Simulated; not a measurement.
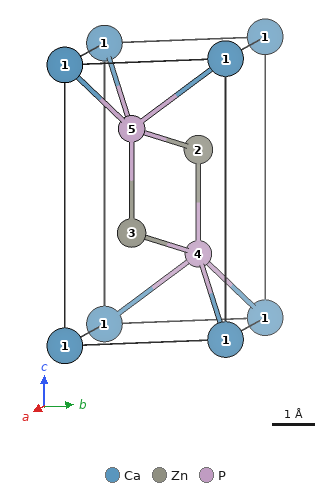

Figure 1. The input geometry (ball-and-stick view of the cell of the calculation, seen slightly off an axis; atoms are numbered from 1 in the order of the input). An atom can appear more than once, as a periodic image. Near neighbours in the periodic cell (some may lie outside the picture): Ca has 6 P at 2.93 Å; Zn has 4 P at 2.44 to 2.54 Å; P has 3 Ca at 2.93 Å and 4 Zn at 2.44 to 2.54 Å.

**Run report: CaZn$_{2}$P$_{2}$, geometry relaxation**

- system: CaZn$_{2}$P$_{2}$ (P-3m1, 5 atoms in the cell)
- method: DFT r2SCAN, scalar-relativistic, plane waves, PAW, no spin polarisation

The structure derives from an entry of the Crystallography Open Database. It belongs to a series of runs on one base structure; here: the database's cell, atoms relaxed. Figures and captions count atoms from 1; the log counts them from 0 in places.

Input
```yaml
crystal:
  lattice:
    - [4.0379997486, 0.0, 0.0]
    - [-2.0189998743, 3.4970103628, 0.0]
    - [0.0, 0.0, 6.836]
  atoms:
    - { symbol: Ca, position: [0.0, 0.0, 0.0] }
    - { symbol: Zn, position: [0.3333333333, 0.6666666667, 0.6318] }
    - { symbol: Zn, position: [0.6666666667, 0.3333333333, 0.3682] }
    - { symbol: P, position: [0.3333333333, 0.6666666667, 0.2606] }
    - { symbol: P, position: [0.6666666667, 0.3333333333, 0.7394] }
basis:
  ecutwfc: 500
kpoints:
  mp_grid: { grid: [12, 12, 4] }
hamiltonian:
  xc: r2scan
scf:
  occupations: { method: gaussian, width: 0.02 }
output:
  forces: true
  stress: true
  eigenvalues: true
relax:
  adjacent_minimum: "off"
  f_tol: 0.01
  max_steps: 40
```

Launched with:
```bash
dft run input.yaml --threads 1 --pin off --max-ram 2560MiB --backend cpu --events-out ev --progress --plain --runs-dir out
```

The program's output
```
Warning: output.stress: scf.convergence.dr2_threshold = 1e-7 eV (the SCF's general default) is looser than the 5e-10 eV advised for a printed stress (1e-10 eV for each atom of the cell: 5). What an SCF threshold leaves in a stress goes as its square root, and in the free energy as the threshold itself, and one threshold admits the most on a small cell: of the crystals measured, under no hybrid functional and no lock of the moments, on runs that ended without the residual-converged pass, on stresses that held no estimate of that error, the worst erred by over 100 MPa in a component at 1e-7 eV an atom and by under 5 at 1e-10. Every solve of this run answers to scf.convergence.dr2_threshold, and the tensor of one is reported: a single SCF on the reported geometry and on this run's grids (its basis.xc_grid and basis.ecutrho_ratio typed), with scf.convergence.dr2_threshold at 5e-10 eV or tighter, prints it and tightens no other solve. Else set scf.convergence.dr2_threshold to 5e-10 eV or tighter. The threshold is an SCF's pass mark: one that does not reach it within its budget of iterations ends unconverged, or closes short of it on a stop that the run arms, and scf.convergence.dr2_threshold's page says what that costs each kind of run
Engine: dft, aarch64-unknown-linux-gnu
Pseudopotentials: kind: paw
Pseudopotential: Ca, paw, valence charge 10, recommended cutoff 500 eV (meta_gga), Ca.paw
Pseudopotential: Zn, paw, valence charge 12, recommended cutoff 500 eV (meta_gga), Zn.paw
Pseudopotential: P, paw, valence charge 5, recommended cutoff 500 eV (meta_gga), P.paw
Functional definition: r2SCAN
  parameter k0 = 0.174
  parameter k1 = 0.065
  parameter a1 = 4.9479
  exchange = r2scan_x(k0 = k0, k1 = k1, a1 = a1)
  correlation = r2scan_c
Crystal: 5 atoms, lattice volume = 96.531 Å³
Basis set: ecut = 500 eV, 2467 PW (Γ), exchange–correlation on 120×120×200 points (64 copies of the dense FFT grid, shifted against one another)
Bands: 27, of which v1, the nominal top of the filled ones, is band 22 counted from 1 (21 counted from 0)
Symmetry: 12 space group operations
Space group: P-3m1 (ITA 164), of the structure as read, at distance tolerance 4.6e-5 Å
k-points: 69 of 576
Non-local potential: Ca, projectors of the file, l = 0: 3, l = 1: 2, l = 2: 2
Non-local potential: Zn, projectors of the file, l = 0: 2, l = 1: 2, l = 2: 3, l = 3: 1
Non-local potential: P, projectors of the file, l = 0: 2, l = 1: 2, l = 2: 2
PAW form: soft (Blöchl's): semilocal exchange-correlation on the pseudo side does not see the compensation charge
PAW frozen core: Ca, regenerated for the run's functional (the file was generated under x = pbe(κ = 0.804, μ = 0.2195149727645171), c = pbe(β = 0.06672455060314922))
PAW frozen core: Zn, regenerated for the run's functional (the file was generated under x = pbe(κ = 0.804, μ = 0.2195149727645171), c = pbe(β = 0.06672455060314922))
PAW frozen core: P, regenerated for the run's functional (the file was generated under x = pbe(κ = 0.804, μ = 0.2195149727645171), c = pbe(β = 0.06672455060314922))
PAW one-centre angular grid: Ca, 302 points (default); XC on 160 Gauss nodes
PAW one-centre angular grid: Zn, 590 points (default); XC on 261 of its mesh's 2673 points in the sphere
PAW one-centre angular grid: P, 302 points (default); XC on 160 Gauss nodes
Initial density: superposition of atomic densities (neutral atoms: chi_scale 0, normalization atom), corrected by the library's trained network
Initial wavefunctions: pseudopotential atomic-orbital guess
Functional: x = r2scan, c = r2scan; τ floored in thin density (d = 2e-4 eV/Å³)
SCF iter   1: F=—  HF=-9995.531412 eV  |F-HF|=—  |Δ(HF+E_count)|=         —  Δρ=1.43e-2  dr2=1.24e-1  dr2_τ=1.54e-2  ethr=1.77e-3  ⟨swp⟩=10.2  Hψ=11321  notcnv=0
preconditioner: auto → Resta (q_TF=auto, 2.393 Å⁻¹)  ε∞=5.1  [insulator: Δε(μ)=1.141 eV  Ē_g=12.157 eV  σ=0.020 eV  W_gap=1.00  n_scr=22 (ndim 8)  ℏωp=24.5 eV  f_vac=0.007  D(μ)=0.00/eV (n_scr^D=0)  ε∞_Penn≈5.1]
SCF iter   2: F=—  HF=-9995.573800 eV  |F-HF|=—  |Δ(HF+E_count)|=   4.24e-2  Δρ=2.50e-3  dr2=5.70e-3  dr2_τ=5.12e-4  ethr=2.81e-4  ⟨swp⟩=3.0  Hψ=4015  notcnv=0  defer=69
SCF iter   3: F=—  HF=-9995.568393 eV  |F-HF|=—  |Δ(HF+E_count)|=   5.41e-3  Δρ=2.87e-3  dr2=5.74e-3  dr2_τ=4.62e-5  ethr=1.30e-5  ⟨swp⟩=2.3  Hψ=3271  notcnv=0  defer=69
SCF iter   4: F=—  HF=-9995.567547 eV  |F-HF|=—  |Δ(HF+E_count)|=   8.46e-4  Δρ=6.32e-4  dr2=3.35e-4  dr2_τ=1.17e-5  ethr=1.30e-5  ⟨swp⟩=3.3  Hψ=3548  notcnv=0  defer=69
SCF iter   5: F=—  HF=-9995.567596 eV  |F-HF|=—  |Δ(HF+E_count)|=   4.87e-5  Δρ=1.85e-4  dr2=3.71e-5  dr2_τ=1.17e-6  ethr=7.61e-7  ⟨swp⟩=2.0  Hψ=3188  notcnv=0  defer=68
SCF iter   6: F=-9995.567607 eV  HF=-9995.567606 eV  |F-HF|=5.31e-7  |Δ(HF+E_count)|=   1.00e-5  Δρ=4.33e-5  dr2=1.66e-6  dr2_τ=7.08e-8  ethr=5.68e-9  ⟨swp⟩=9.6  Hψ=10991  notcnv=0
SCF 1 converged in 6 iterations: F = -9995.567607 eV  dr2 = 1.66e-6
  greatest PAW one-centre occupation: 0.994 electrons in one spin orbital (limit 2), on the Ca atom at site 0 (counted from 0), in its partial waves of l = 0
relax step   1: F+E_penalty+E_count = -9995.56760667 eV  Δ(F+E_penalty+E_count) = +0.000e0 eV  max|allowed force component| = 2.306e-1 eV/Å  Δτ_max = 0.0000 Å  (6 SCF iters, dr2 threshold 2.50e-6 eV, accepted)
Initial density: handed on by an earlier stage of this run
Initial wavefunctions: those handed on with the density
iter 1 solved again at ethr=2.97e-6 eV; its pass at ethr=3.10e-3 eV (dr2=1.31e-3 eV) is discarded
SCF iter   1: F=—  HF=-9995.573043 eV  |F-HF|=—  |Δ(HF+E_count)|=         —  Δρ=8.03e-4  dr2=1.47e-3  dr2_τ=1.36e-3  ethr=2.97e-6  ⟨swp⟩=3.4  Hψ=7152  notcnv=0  defer=69
preconditioner: auto → Resta (q_TF=auto, 2.393 Å⁻¹)  ε∞=5.2  [insulator: Δε(μ)=1.130 eV  Ē_g=11.981 eV  σ=0.020 eV  W_gap=1.00  n_scr=22 (ndim 8)  ℏωp=24.5 eV  f_vac=0.006  D(μ)=0.00/eV (n_scr^D=0)  ε∞_Penn≈5.2]
SCF iter   2: F=—  HF=-9995.573207 eV  |F-HF|=—  |Δ(HF+E_count)|=   1.64e-4  Δρ=3.99e-4  dr2=2.83e-4  dr2_τ=6.63e-6  ethr=2.97e-6  ⟨swp⟩=2.0  Hψ=3312  notcnv=0  defer=69
SCF iter   3: F=—  HF=-9995.573202 eV  |F-HF|=—  |Δ(HF+E_count)|=   4.69e-6  Δρ=1.83e-4  dr2=1.82e-5  dr2_τ=5.69e-7  ethr=6.44e-7  ⟨swp⟩=3.0  Hψ=3313  notcnv=0  defer=69
SCF iter   4: F=—  HF=-9995.573200 eV  |F-HF|=—  |Δ(HF+E_count)|=   2.34e-6  Δρ=7.65e-5  dr2=5.28e-6  dr2_τ=1.44e-7  ethr=7.55e-9  ⟨swp⟩=11.1  Hψ=9883  notcnv=0
SCF iter   5: F=-9995.573200 eV  HF=-9995.573200 eV  |F-HF|=5.99e-9  |Δ(HF+E_count)|=   1.77e-7  Δρ=2.20e-5  dr2=6.46e-7  dr2_τ=1.04e-8  ethr=7.55e-9  ⟨swp⟩=5.5  Hψ=7666  notcnv=0
SCF 2 converged in 5 iterations: F = -9995.573200 eV  dr2 = 6.46e-7
relax step   2: F+E_penalty+E_count = -9995.57319961 eV  Δ(F+E_penalty+E_count) = -5.593e-3 eV  max|allowed force component| = 2.603e-2 eV/Å  Δτ_max = 0.0226 Å  (5 SCF iters, dr2 threshold 3.32e-6 eV, accepted)
SCF iter   1: F=—  HF=-9995.573164 eV  |F-HF|=—  |Δ(HF+E_count)|=         —  Δρ=1.25e-4  dr2=1.03e-5  dr2_τ=1.06e-4  ethr=5.22e-7  ⟨swp⟩=2.4  Hψ=4550  notcnv=0  defer=69
preconditioner: auto → Resta (q_TF=auto, 2.393 Å⁻¹)  ε∞=5.2  [insulator: Δε(μ)=1.123 eV  Ē_g=11.976 eV  σ=0.020 eV  W_gap=1.00  n_scr=22 (ndim 8)  ℏωp=24.5 eV  f_vac=0.006  D(μ)=0.00/eV (n_scr^D=0)  ε∞_Penn≈5.2]
SCF iter   2: F=—  HF=-9995.573311 eV  |F-HF|=—  |Δ(HF+E_count)|=   1.48e-4  Δρ=7.27e-5  dr2=4.37e-6  dr2_τ=1.10e-7  ethr=2.34e-8  ⟨swp⟩=2.8  Hψ=3747  notcnv=0  defer=69
SCF iter   3: F=—  HF=-9995.573312 eV  |F-HF|=—  |Δ(HF+E_count)|=   6.37e-7  Δρ=4.51e-5  dr2=1.50e-6  dr2_τ=1.76e-8  ethr=9.94e-9  ⟨swp⟩=1.9  Hψ=1923  notcnv=0  defer=69
SCF iter   4: F=—  HF=-9995.573312 eV  |F-HF|=—  |Δ(HF+E_count)|=   6.59e-7  Δρ=1.77e-5  dr2=2.12e-7  dr2_τ=2.83e-9  ethr=3.41e-9  ⟨swp⟩=2.0  Hψ=2952  notcnv=0  defer=69
SCF iter   5: F=-9995.573312 eV  HF=-9995.573312 eV  |F-HF|=4.80e-9  |Δ(HF+E_count)|=   9.10e-8  Δρ=5.28e-6  dr2=2.65e-8  dr2_τ=3.02e-10  ethr=2.27e-10  ⟨swp⟩=9.4  Hψ=8724  notcnv=0
SCF 3 converged in 5 iterations: F = -9995.573312 eV  dr2 = 2.65e-8
relax step   3: F+E_penalty+E_count = -9995.57331228 eV  Δ(F+E_penalty+E_count) = -1.127e-4 eV  max|allowed force component| = 1.552e-2 eV/Å  Δτ_max = 0.0026 Å  (5 SCF iters, accepted)
SCF iter   1: F=—  HF=-9995.573105 eV  |F-HF|=—  |Δ(HF+E_count)|=         —  Δρ=1.54e-4  dr2=2.87e-5  dr2_τ=1.79e-4  ethr=3.33e-7  ⟨swp⟩=3.0  Hψ=4856  notcnv=0  defer=69
preconditioner: auto → Resta (q_TF=auto, 2.393 Å⁻¹)  ε∞=5.2  [insulator: Δε(μ)=1.123 eV  Ē_g=11.975 eV  σ=0.020 eV  W_gap=1.00  n_scr=22 (ndim 8)  ℏωp=24.5 eV  f_vac=0.007  D(μ)=0.00/eV (n_scr^D=0)  ε∞_Penn≈5.2]
SCF iter   2: F=—  HF=-9995.573366 eV  |F-HF|=—  |Δ(HF+E_count)|=   2.61e-4  Δρ=8.60e-5  dr2=4.65e-6  dr2_τ=2.02e-7  ethr=6.51e-8  ⟨swp⟩=2.0  Hψ=3658  notcnv=0  defer=69
SCF iter   3: F=—  HF=-9995.573367 eV  |F-HF|=—  |Δ(HF+E_count)|=   9.39e-7  Δρ=5.50e-5  dr2=2.01e-6  dr2_τ=1.70e-8  ethr=1.06e-8  ⟨swp⟩=1.8  Hψ=1955  notcnv=0  defer=69
SCF iter   4: F=—  HF=-9995.573368 eV  |F-HF|=—  |Δ(HF+E_count)|=   1.12e-6  Δρ=2.69e-5  dr2=4.30e-7  dr2_τ=5.51e-9  ethr=4.57e-9  ⟨swp⟩=2.0  Hψ=3037  notcnv=0  defer=69
SCF iter   5: F=-9995.573368 eV  HF=-9995.573368 eV  |F-HF|=1.35e-9  |Δ(HF+E_count)|=   2.13e-7  Δρ=5.17e-6  dr2=2.82e-8  dr2_τ=5.51e-10  ethr=2.27e-10  ⟨swp⟩=8.4  Hψ=9508  notcnv=0
SCF 4 converged in 5 iterations: F = -9995.573368 eV  dr2 = 2.82e-8
relax step   4: F+E_penalty+E_count = -9995.57336799 eV  Δ(F+E_penalty+E_count) = -5.571e-5 eV  max|allowed force component| = 1.538e-3 eV/Å  Δτ_max = 0.0034 Å  (5 SCF iters, accepted)
iter 1 solved again at ethr=6.42e-11 eV; its pass at ethr=3.10e-3 eV (dr2=2.82e-8 eV) is discarded
SCF iter   1: F=—  HF=-9995.573368 eV  |F-HF|=—  |Δ(HF+E_count)|=         —  Δρ=5.17e-6  dr2=2.82e-8  dr2_τ=5.51e-10  ethr=6.42e-11  ⟨swp⟩=1.0  Hψ=8707  notcnv=0
preconditioner: auto → Resta (q_TF=auto, 2.393 Å⁻¹)  ε∞=5.2  [insulator: Δε(μ)=1.124 eV  Ē_g=11.976 eV  σ=0.020 eV  W_gap=1.00  n_scr=22 (ndim 8)  ℏωp=24.5 eV  f_vac=0.007  D(μ)=0.00/eV (n_scr^D=0)  ε∞_Penn≈5.2]
SCF iter   2: F=-9995.573368 eV  HF=-9995.573368 eV  |F-HF|=4.94e-9  |Δ(HF+E_count)|=   5.55e-9  Δρ=3.21e-6  dr2=1.07e-8  dr2_τ=1.63e-10  ethr=6.42e-11  ⟨swp⟩=4.0  Hψ=5900  notcnv=0
SCF 5 converged in 2 iterations: F = -9995.573368 eV  dr2 = 1.07e-8
```

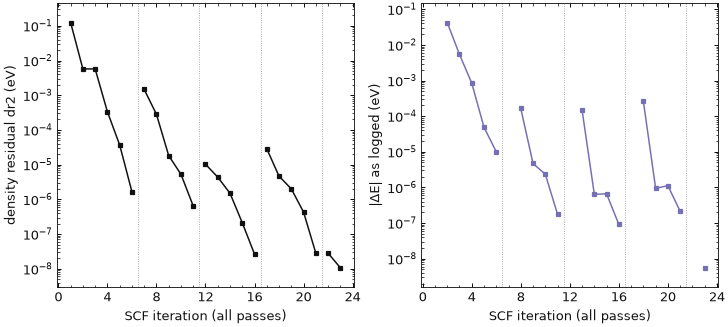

Figure 2. Convergence of the self-consistent field: density residual dr2 and size of the energy change against the SCF iteration. Dotted lines part the SCF passes that the log prints in full.

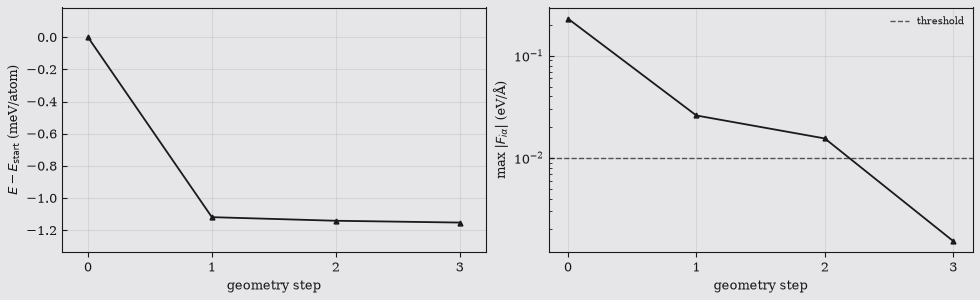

Figure 3. Progress of the relaxation, step by step (the first geometry is step 0 here and step 1 in the log).

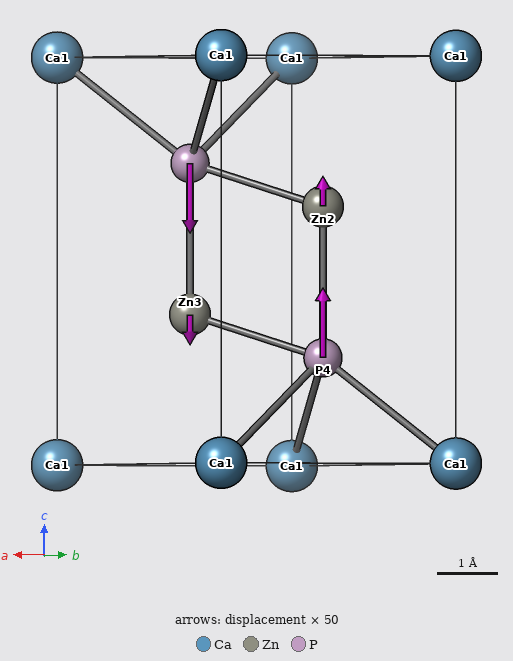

Figure 4. The starting structure with the displacements as pink arrows, magnified 50 times (ball-and-stick view of the cell of the calculation, seen at an oblique angle). The energy falls by 1.2 meV per atom in 3 geometry steps. The largest force component goes from 0.23 to 0.0015 eV/Å. The largest moves, 0.024 Å, are those of P4 and P5. By element the largest moves are P 0.024 Å, Zn 0.011 Å. Ca stays in place. The cell stays as it was. Distances before and after: Ca1–P4 2.934 → 2.949 Å, Zn2–P4 2.538 → 2.524 Å, Zn2–P5 2.445 → 2.434 Å. The space group stays P-3m1 (No. 164). (Atoms are counted from 1 in the order of the input.)

```
SCF converged after 2 iterations
Free energy (F): -9995.573368 eV
Harris-Foulkes:  -9995.573368 eV  (|F-HF|=4.94e-9)
Internal energy: -9995.573368 eV  (E = F + TS)
E sigma→0 (E₀):  -9995.573368 eV
Fermi energy:    8.767602 eV
--- Per-component energies (eV) ---
  E_band       = -85.938325
  E_kinetic    = 680.083731
  E_local      = -4644.482052  (includes V_loc(G=0)·N_el)
  E_nonlocal   = 1362.215337
  E_hartree    = 1909.516288
  E_xc         = -503.484336
  E_vxc        = -433.850710  (∫ρ·V_xc dr)
  E_paw        = -5712.298309  (= ΣΔE_a)
  E_vpaw       = -892.266736  (= ΣTr[D̂ρ^β])
  E_aug_tail   = -0.000106  (compensation charges beyond the density's cutoff)
  E_vtau       = 23.331180  (kinetic-family band-sum trace: ∫τ·v_τ [+ j·A + Jᵃ·Aᵃ] dr)
  E_ewald      = -3086.356334
  E_core_change = -0.767587  (= ΣΔE_core)
  E_smearing   = -0.000000  (= −TS)
  E_closure    = 0.000000  (closes the sum)
  Σ components = -9995.573368   (vs F -9995.573368, Δ=0.00e0)
--- Forces (eV/Å), atoms counted from 1 ---
  atom   1  Ca     0.00000000     0.00000000     0.00000000
  atom   2  Zn    -0.00000000    -0.00000000     0.00085390
  atom   3  Zn     0.00000000     0.00000000    -0.00085390
  atom   4  P      0.00000000    -0.00000000    -0.00154978
  atom   5  P     -0.00000000     0.00000000     0.00154978
  max |Σ_I F_I| component: 3.70e-17 eV/Å
--- Stress (GPa, compression-positive) ---
       -1.319696       0.000000       0.000000
        0.000000      -1.319696      -0.000000
        0.000000      -0.000000      -0.840216
  P = ⅓ Tr σ = -1.1599 GPa (-11.599 kbar)
--- Band table (eV; the first three rows and the last of 69) ---
  k-point 0: bands = ["-34.2791", "-14.4720", "-14.3902", "-14.3902", "-4.0782", "-2.7476", "0.5413", "0.5413", "0.6185", "0.6185", "0.8668", "0.8668", "0.9093", "0.9887", "1.1215", "1.1215", "2.7398", "6.8625", "6.8625", "8.1222", "8.2058", "8.2058", "9.5730", "10.4406", "10.8501", "11.2704", "11.2704"]
  k-point 1: bands = ["-34.2791", "-14.4723", "-14.3902", "-14.3902", "-3.9657", "-2.9209", "0.5370", "0.5370", "0.6210", "0.6210", "0.7525", "0.8705", "0.8705", "1.0066", "1.1191", "1.1191", "3.3052", "7.0052", "7.0052", "7.0850", "7.9296", "7.9296", "9.5795", "10.8344", "11.3652", "11.3652", "11.5871"]
  k-point 2: bands = ["-34.2791", "-14.4726", "-14.3902", "-14.3902", "-3.8031", "-3.1427", "0.5329", "0.5329", "0.6234", "0.6234", "0.6520", "0.8742", "0.8742", "1.0091", "1.1166", "1.1166", "4.0410", "6.0919", "7.3326", "7.3326", "7.4872", "7.4872", "9.6108", "10.8145", "11.3106", "11.3106", "12.6943"]
  k-point 68: bands = ["-34.2715", "-14.4603", "-14.4603", "-14.4426", "-2.4650", "-2.4650", "0.7127", "0.7127", "0.7201", "0.7821", "0.7889", "0.8861", "0.8861", "1.0245", "1.3085", "1.3085", "2.9100", "2.9100", "4.0263", "5.1997", "6.2835", "6.2835", "10.6866", "10.6866", "12.6465", "13.0977", "13.1707"]
--- Relaxed structure (4 steps of the walk, 4 accepted, 0 SCFs on fresh bases) ---
  F+E_penalty+E_count = -9995.57336799 eV   max|allowed force component| = 1.538e-3 eV/Å
  atoms:
    - { symbol: Ca, position: [1.3476259704051028e-35, -1.835787091058189e-35, 0.0] }
    - { symbol: Zn, position: [0.3333333333333333, 0.6666666666666666, 0.6333507859470862] }
    - { symbol: Zn, position: [0.6666666666666666, 0.3333333333333333, 0.36664921405291384] }
    - { symbol: P, position: [0.3333333333333333, 0.6666666666666666, 0.26409627080169373] }
    - { symbol: P, position: [0.6666666666666666, 0.3333333333333333, 0.7359037291983062] }
```

Trajectory as extended XYZ (Å, eV, eV/Å), 4 frames, from step=1 to step=4
```
5
Lattice="4.0380 0.0000 0.0000 -2.0190 3.4970 0.0000 0.0000 0.0000 6.8360" Properties=species:S:1:pos:R:3:forces:R:3 step=1 energy=-9995.56761
Ca    0.0000    0.0000    0.0000    0.0000   0.0000   0.0000
Zn    0.0000    2.3313    4.3190    0.0000   0.0000   0.0271
Zn    2.0190    1.1657    2.5170    0.0000   0.0000  -0.0271
P     0.0000    2.3313    1.7815    0.0000   0.0000   0.2306
P     2.0190    1.1657    5.0545    0.0000   0.0000  -0.2306
5
Lattice="4.0380 0.0000 0.0000 -2.0190 3.4970 0.0000 0.0000 0.0000 6.8360" Properties=species:S:1:pos:R:3:forces:R:3 step=2 energy=-9995.57320
Ca    0.0000    0.0000    0.0000    0.0000   0.0000   0.0000
Zn    0.0000    2.3313    4.3235    0.0000   0.0000   0.0260
Zn    2.0190    1.1657    2.5125    0.0000   0.0000  -0.0260
P     0.0000    2.3313    1.8041    0.0000   0.0000   0.0060
P     2.0190    1.1657    5.0319    0.0000   0.0000  -0.0060
5
Lattice="4.0380 0.0000 0.0000 -2.0190 3.4970 0.0000 0.0000 0.0000 6.8360" Properties=species:S:1:pos:R:3:forces:R:3 step=3 energy=-9995.57331
Ca    0.0000    0.0000    0.0000    0.0000   0.0000   0.0000
Zn    0.0000    2.3313    4.3261    0.0000   0.0000   0.0155
Zn    2.0190    1.1657    2.5099    0.0000   0.0000  -0.0155
P     0.0000    2.3313    1.8052    0.0000   0.0000  -0.0033
P     2.0190    1.1657    5.0308    0.0000   0.0000   0.0033
5
Lattice="4.0380 0.0000 0.0000 -2.0190 3.4970 0.0000 0.0000 0.0000 6.8360" Properties=species:S:1:pos:R:3:forces:R:3 step=4 energy=-9995.57337
Ca    0.0000    0.0000    0.0000    0.0000   0.0000   0.0000
Zn    0.0000    2.3313    4.3296    0.0000   0.0000   0.0008
Zn    2.0190    1.1657    2.5064    0.0000   0.0000  -0.0008
P     0.0000    2.3313    1.8054    0.0000   0.0000  -0.0015
P     2.0190    1.1657    5.0306    0.0000   0.0000   0.0015
```

Key numbers

- outcome: converged
- space group (tolerance 0.01 Å): P-3m1 (164)
- electrons treated: 44
- free energy: −9995.5734 eV
- Fermi energy: 8.768 eV
- gap on the k-point mesh: 1.12 eV
- pressure: −1.16 GPa
- final volume: 96.53 Å³
- largest force (length of the vector) at the end: 0.002 eV/Å
- final cell: a = 4.038 Å, b = 4.038 Å, c = 6.836 Å, α = 90.00°, β = 90.00°, γ = 120.00°
- hardware: 1 thread of Arm Neoverse V1, 24 GiB of memory available, shared host
- wall time: 2.1 min
- peak memory: 0.67 GiB

Remarks

The program warns: the SCF threshold is looser than advised for the printed stress.
